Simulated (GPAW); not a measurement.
# Bands of CaO along high-symmetry lines

CaO (space group Fm3̄m, No. 225), with a = 4.807 Å. The bands below were computed with PBE in GPAW (a plane-wave cutoff of 600 eV). Dots are the computed points. Zero is the top of the valence band.

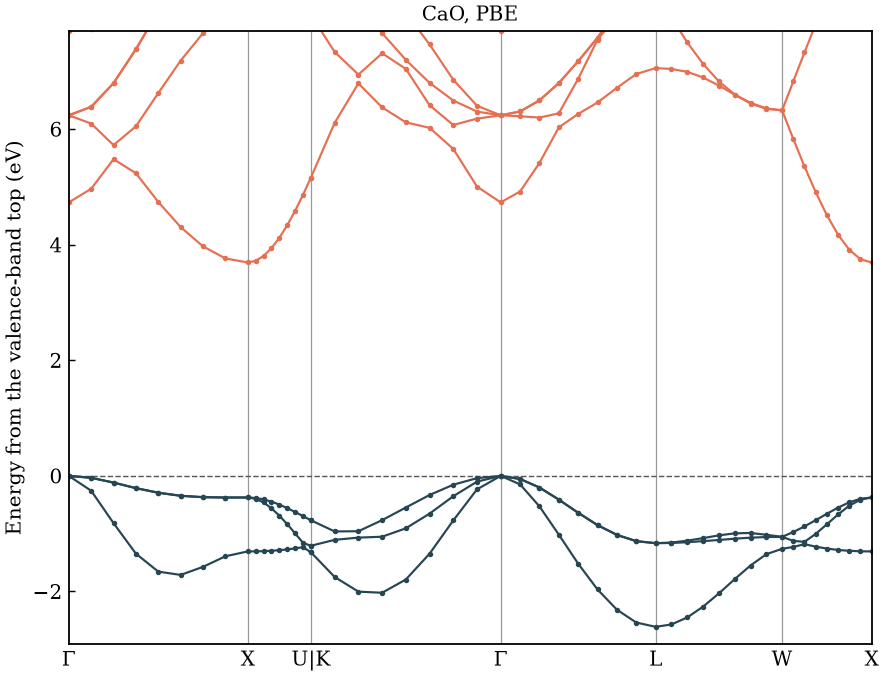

Along this path the valence-band top lies at Γ and the conduction-band bottom at X. The gap between them is 3.69 eV and indirect; the smallest vertical gap is 4.07 eV, at X. The uppermost set of filled bands, three in number, spans 2.6 eV on these lines. Gaps from PBE tend to fall short of measured ones, often by a third or more.

Measured cost of this study's runs, whether or not they are used above (GPAW, PBE, CaO, 2 atoms, cutoff 600 eV), all on 4 MPI ranks of Arm Neoverse V1, shared host:

| run | k-mesh | wall time |
| --- | --- | --- |
| SCF | 8×8×8 | 5.2 s |
| bands | – | 5.1 s |

Each time is that of one step. Some steps read the files of earlier runs, which need not all be listed here.
